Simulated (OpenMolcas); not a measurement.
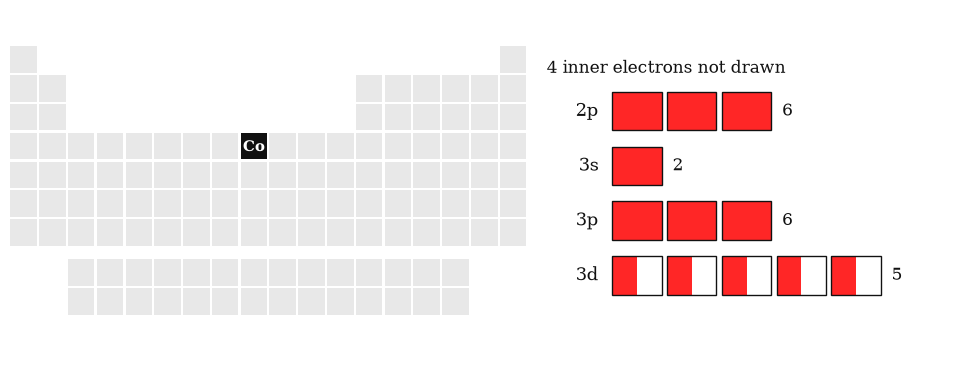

Left, the place of cobalt in the periodic table; right, the outer shells of the leading configuration of the lowest level: a box for each of the 2l + 1 orbitals, shaded by the share of the shell that is filled, with the electron count at the right.

## Run report: Co⁴⁺, multiconfigurational calculation (part 1 of 2)

Co⁴⁺, among 6 point charges of −1 e at 1.84 Å, octahedron (Oh), whose field is part of the energies. Computed at this level: state-averaged CASSCF, active space 5 electrons in the shell 3d, basis ANO-RCC-VDZP, DKH2 scalar Hamiltonian, spin-orbit coupling by RASSI with atomic mean-field integrals (OpenMolcas).

### Input
```
&GATEWAY
Coord
1

Co 0.0 0.0 0.0
Basis=ANO-RCC-VDZP
Group=XYZ
NoMove
AngMom=0.0 0.0 0.0
AMFI
XField
3 Angstrom 0
1.840000 0.000000 0.000000 -1.000000
0.000000 1.840000 0.000000 -1.000000
0.000000 0.000000 1.840000 -1.000000
&SEWARD
&RASSCF
FileOrb=start.orb
Symmetry=1
Spin=6
nActEl=5 0 0
Inactive=3 6
Ras2=5 0
CIRoot=1 1 1
SDav=1
CIMx=300
Iter=120 100
PrWF=0.3
OrbListing=Nothing
MaxOrb=0
>>> COPY $Project.JobIph JOB001
&RASSCF
FileOrb=start.orb
Symmetry=1
Spin=4
nActEl=5 0 0
Inactive=3 6
Ras2=5 0
CIRoot=24 24 1
SDav=24
CIMx=300
Iter=120 100
PrWF=0.3
OrbListing=Nothing
MaxOrb=0
>>> COPY $Project.JobIph JOB002
&RASSCF
FileOrb=start.orb
Symmetry=1
Spin=2
nActEl=5 0 0
Inactive=3 6
Ras2=5 0
CIRoot=75 75 1
SDav=75
CIMx=300
Iter=120 100
PrWF=0.3
OrbListing=Nothing
MaxOrb=0
>>> COPY $Project.JobIph JOB003
&RASSI
NrOfJobIphs=3 1 24 75
1
1 2 3 4 5 6 7 8 9 10 11 12 13 14 15 16 17 18 19 20 21 22 23 24
1 2 3 4 5 6 7 8 9 10 11 12 13 14 15 16 17 18 19 20 21 22 23 24 25 26 27
28 29 30 31 32 33 34 35 36 37 38 39 40 41 42 43 44 45 46 47 48 49 50 51
52 53 54 55 56 57 58 59 60 61 62 63 64 65 66 67 68 69 70 71 72 73 74 75
IphNames
JOB001
JOB002
JOB003
EJob
SpinOrbit
DIPRint=1.0
SOCoupling=1000.0
Subsets=2
Property=9
'ANGMOM' 1 'ANGMOM' 2 'ANGMOM' 3 'MLTPL  1' 1 'MLTPL  1' 2 'MLTPL  1' 3
'AMFI' 1 'AMFI' 2 'AMFI' 3
SOProperty=3
'ANGMOM' 1 'ANGMOM' 2 'ANGMOM' 3
```

The file start.orb holds starting orbitals from an earlier step. A driver script formed the levels outside the program, from RASSI's spin-orbit matrix and the active-space energies, averaged over the components of each term or state.

Hardware: 1 thread of Intel Xeon (Granite Rapids), 192 GiB of memory available, shared host.

Launched with:
```bash
OMP_NUM_THREADS=1 MOLCAS_MEM=1689 MOLCAS_PROJECT=a pymolcas a.inp > a.log  # once for each step of the input, in one work folder
```

### The program's output (extracts)
```
--- SEWARD ---
Basis set label: CO.ANO-RCC...5S4P2D1F.

      Electronic valence basis set:
      ------------------
      Associated Effective Charge  27.000000 au
      Associated Actual Charge     27.000000 au
      Nuclear Model: Point charge

      Shell  nPrim  nBasis  Cartesian Spherical Contaminant
         s      21       5        X
         p      15       4        X
         d      10       2                 X
         f       6       1                 X
                  Relativistic Douglas-Kroll-Hess integrals:
                    - DKH order of Hamiltonian: 2
                    - DKH order of Properties : 0
                  Atomic mean-field integrals
--- RASSCF ---
Wave function specifications:
      -----------------------------

      Number of closed shell electrons          18
      Number of electrons in active shells       5
      Max number of holes in RAS1 space          0
      Max nr of electrons in RAS3 space          0
      Number of inactive orbitals                9
      Number of active orbitals                  5
      Number of secondary orbitals              20
      Spin quantum number                      2.5
      State symmetry                             1
Orbital specifications:
      -----------------------

      Symmetry species                           1   2
                                                ag  au
      Frozen orbitals                            0   0
      Inactive orbitals                          3   6
      Active orbitals                            5   0
      RAS1 orbitals                              0   0
      RAS2 orbitals                              5   0
      RAS3 orbitals                              0   0
      Secondary orbitals                         7  13
      Deleted orbitals                           0   0
      Number of basis functions                 15  19
      Number of CSFs                             1
      Number of root(s) required                 1
      Iter CI   SX   CI       RASSCF       Energy    max ROT     max BLB   max BLB  Level Ln srch  Step   QN
          iter iter root      energy       change     param      element    value   shift minimum  type update
 Nr of preliminary CI iterations:   1
      Total energies have been shifted. Add                -1000.00 au
        1   1    5    1  -394.17277396    0.00E+00  -2.23E-01*   6  12 2 -7.19E-01*  0.00   0.00    SX    NO
        2   1    5    1  -394.90787314   -7.35E-01* -2.76E-02    6  12 2  3.22E-01*  0.00   0.00    SX    NO
        3   1    4    1  -394.93308189   -2.52E-02* -2.47E-02    6  12 2 -5.50E-02*  0.00   0.00    SX    NO
        4   1    4    1  -394.93636225   -3.28E-03*  1.15E-02    6  12 2  4.00E-02*  0.00   0.00    SX    NO
        5   1    4    1  -394.93716290   -8.01E-04*  4.01E-03    6  12 2 -1.95E-02*  0.00   0.66    QN   YES
        6   1    4    1  -394.93747217   -3.09E-04* -1.21E-04    4  11 1  3.12E-04*  0.00   1.02    QN   YES
        7   1    3    1  -394.93747236   -1.94E-07* -2.04E-06    6  12 2  1.93E-05   0.00   1.01    QN   YES
        8   1    2    1  -394.93747236   -1.91E-10  -1.80E-07    6  12 2  2.06E-06   0.00   1.11    QN   YES
      Convergence after  8 iterations
        9   1    2    1  -394.93747236   -3.18E-12  -1.80E-07    3   9 1 -2.36E-08   0.00   1.11    QN   YES
      Natural orbitals and occupation numbers for root  1
      sym 1:   1.000000   1.000000   1.000000   1.000000   1.000000
::    RASSCF root number  1 Total energy:  -1394.93747236
--- RASSCF ---
Wave function specifications:
      -----------------------------

      Number of closed shell electrons          18
      Number of electrons in active shells       5
      Max number of holes in RAS1 space          0
      Max nr of electrons in RAS3 space          0
      Number of inactive orbitals                9
      Number of active orbitals                  5
      Number of secondary orbitals              20
      Spin quantum number                      1.5
      State symmetry                             1
Orbital specifications:
      -----------------------

      Symmetry species                           1   2
                                                ag  au
      Frozen orbitals                            0   0
      Inactive orbitals                          3   6
      Active orbitals                            5   0
      RAS1 orbitals                              0   0
      RAS2 orbitals                              5   0
      RAS3 orbitals                              0   0
      Secondary orbitals                         7  13
      Deleted orbitals                           0   0
      Number of basis functions                 15  19
      Number of CSFs                            24
      Number of root(s) required                24
      Iter CI   SX   CI       RASSCF       Energy    max ROT     max BLB   max BLB  Level Ln srch  Step   QN
          iter iter root      energy       change     param      element    value   shift minimum  type update
 Nr of preliminary CI iterations:   1
      Total energies have been shifted. Add                -1000.00 au
        1   1    3    0  -394.69232072    0.00E+00   1.39E-02    4  11 1 -2.53E-02*  0.00   0.00    SX    NO
        2   1    4    0  -394.69343775   -1.12E-03* -4.84E-03    4  10 2 -2.04E-02*  0.00   0.00    SX    NO
        3   1    4    0  -394.69360712   -1.69E-04* -2.77E-03    4  10 2  8.53E-03*  0.00   0.00    SX    NO
        4   1    4    0  -394.69365102   -4.39E-05* -1.42E-03    4  10 2 -4.66E-03*  0.00   0.00    SX    NO
        5   1    4    0  -394.69366299   -1.20E-05*  4.87E-04    4  10 2  2.41E-03*  0.00   0.66    QN   YES
        6   1    2    0  -394.69366743   -4.45E-06*  8.28E-07    4  10 2  3.13E-06   0.00   1.00    QN   YES
        7   1    2    0  -394.69366743   -1.05E-11  -1.56E-08    4   7 2  1.27E-07   0.00   1.01    QN   YES
      Convergence after  7 iterations
        8   1    2    0  -394.69366743    1.14E-12  -1.56E-08    4   7 2  1.31E-08   0.00   1.01    QN   YES
      Natural orbitals and occupation numbers for root  1
      sym 1:   1.316663   1.075411   0.922876   1.005859   0.679191
      Natural orbitals and occupation numbers for root  2
      sym 1:   1.011906   1.085423   0.689175   1.300603   0.912893
      Natural orbitals and occupation numbers for root  3
      sym 1:   1.152852   1.244355   0.848710   1.001150   0.752932
::    RASSCF root number  1 Total energy:  -1394.74633486
::    RASSCF root number  2 Total energy:  -1394.74633486
::    RASSCF root number  3 Total energy:  -1394.74633486
::    RASSCF root number  4 Total energy:  -1394.74531881
::    RASSCF root number  5 Total energy:  -1394.74531881
::    RASSCF root number  6 Total energy:  -1394.74531881
::    RASSCF root number  7 Total energy:  -1394.74492946
::    RASSCF root number  8 Total energy:  -1394.74492946
::    RASSCF root number  9 Total energy:  -1394.74474946
::    RASSCF root number 10 Total energy:  -1394.71364588
::    RASSCF root number 11 Total energy:  -1394.71364588
::    RASSCF root number 12 Total energy:  -1394.71364588
::    RASSCF root number 13 Total energy:  -1394.69889907
::    RASSCF root number 14 Total energy:  -1394.69889907
::    RASSCF root number 15 Total energy:  -1394.69889907
::    RASSCF root number 16 Total energy:  -1394.69809195
::    RASSCF root number 17 Total energy:  -1394.69809195
::    RASSCF root number 18 Total energy:  -1394.61586434
::    RASSCF root number 19 Total energy:  -1394.61586434
::    RASSCF root number 20 Total energy:  -1394.61586434
::    RASSCF root number 21 Total energy:  -1394.61441598
::    RASSCF root number 22 Total energy:  -1394.61441598
::    RASSCF root number 23 Total energy:  -1394.61441598
::    RASSCF root number 24 Total energy:  -1394.61378933
--- RASSCF ---
Wave function specifications:
      -----------------------------

      Number of closed shell electrons          18
      Number of electrons in active shells       5
      Max number of holes in RAS1 space          0
      Max nr of electrons in RAS3 space          0
      Number of inactive orbitals                9
      Number of active orbitals                  5
      Number of secondary orbitals              20
      Spin quantum number                      0.5
      State symmetry                             1
Orbital specifications:
      -----------------------

      Symmetry species                           1   2
                                                ag  au
      Frozen orbitals                            0   0
      Inactive orbitals                          3   6
      Active orbitals                            5   0
      RAS1 orbitals                              0   0
      RAS2 orbitals                              5   0
      RAS3 orbitals                              0   0
      Secondary orbitals                         7  13
      Deleted orbitals                           0   0
      Number of basis functions                 15  19
      Number of CSFs                            75
      Number of root(s) required                75
      Iter CI   SX   CI       RASSCF       Energy    max ROT     max BLB   max BLB  Level Ln srch  Step   QN
          iter iter root      energy       change     param      element    value   shift minimum  type update
 Nr of preliminary CI iterations:   1
      Total energies have been shifted. Add                -1000.00 au
        1   1    3    0  -394.54819861    0.00E+00   8.13E-03    7  14 1 -1.49E-02*  0.00   0.00    SX    NO
        2   1    4    0  -394.54860944   -4.11E-04* -2.81E-03    4  10 2 -1.24E-02*  0.00   0.00    SX    NO
        3   1    4    0  -394.54867081   -6.14E-05* -1.62E-03    4  10 2  5.13E-03*  0.00   0.00    SX    NO
        4   1    4    0  -394.54868667   -1.59E-05*  8.24E-04    4  10 2 -2.81E-03*  0.00   0.00    SX    NO
        5   1    4    0  -394.54869096   -4.29E-06* -2.83E-04    4  10 2  1.45E-03*  0.00   0.66    QN   YES
        6   1    2    0  -394.54869255   -1.59E-06* -3.84E-07    7  14 1 -9.63E-07   0.00   1.00    QN   YES
        7   1    2    0  -394.54869255   -1.82E-12   1.58E-08    4  10 2 -1.03E-07   0.00   1.06    QN   YES
      Convergence after  7 iterations
        8   1    2    0  -394.54869255   -1.36E-12   1.58E-08    4  10 2 -1.03E-08   0.00   1.06    QN   YES
      Natural orbitals and occupation numbers for root  1
      sym 1:   1.223787   1.211250   0.762208   1.021345   0.781410
      Natural orbitals and occupation numbers for root  2
      sym 1:   1.220677   1.021076   0.761010   1.214259   0.782978
      Natural orbitals and occupation numbers for root  3
      sym 1:   1.012000   1.220965   0.776054   1.227477   0.763505
::    RASSCF root number  1 Total energy:  -1394.66475331
::    RASSCF root number  2 Total energy:  -1394.66475331
::    RASSCF root number  3 Total energy:  -1394.66475331
::    RASSCF root number  4 Total energy:  -1394.66438482
::    RASSCF root number  5 Total energy:  -1394.66391734
::    RASSCF root number  6 Total energy:  -1394.66391734
::    RASSCF root number  7 Total energy:  -1394.66391734
::    RASSCF root number  8 Total energy:  -1394.66390215
::    RASSCF root number  9 Total energy:  -1394.66390215
::    RASSCF root number 10 Total energy:  -1394.66390215
::    RASSCF root number 11 Total energy:  -1394.66367918
::    RASSCF root number 12 Total energy:  -1394.66367918
::    RASSCF root number 13 Total energy:  -1394.66303911
::    RASSCF root number 14 Total energy:  -1394.63062959
::    RASSCF root number 15 Total energy:  -1394.63062959
::    RASSCF root number 16 Total energy:  -1394.63062959
::    RASSCF root number 17 Total energy:  -1394.62692422
::    RASSCF root number 18 Total energy:  -1394.62692422
::    RASSCF root number 19 Total energy:  -1394.62046115
::    RASSCF root number 20 Total energy:  -1394.62046115
::    RASSCF root number 21 Total energy:  -1394.62046115
::    RASSCF root number 22 Total energy:  -1394.61981249
::    RASSCF root number 23 Total energy:  -1394.61710362
::    RASSCF root number 24 Total energy:  -1394.61710362
::    RASSCF root number 25 Total energy:  -1394.61710362
::    RASSCF root number 26 Total energy:  -1394.60125602
::    RASSCF root number 27 Total energy:  -1394.60125602
::    RASSCF root number 28 Total energy:  -1394.60125602
::    RASSCF root number 29 Total energy:  -1394.60059627
::    RASSCF root number 30 Total energy:  -1394.60059627
```

(Continued in part 2.) Outcome of the run: converged.

The OpenMolcas run behind this took 19 s of wall time on one thread of Intel Xeon 6975P-C (Granite Rapids). The machine was shared, so the time is rough.
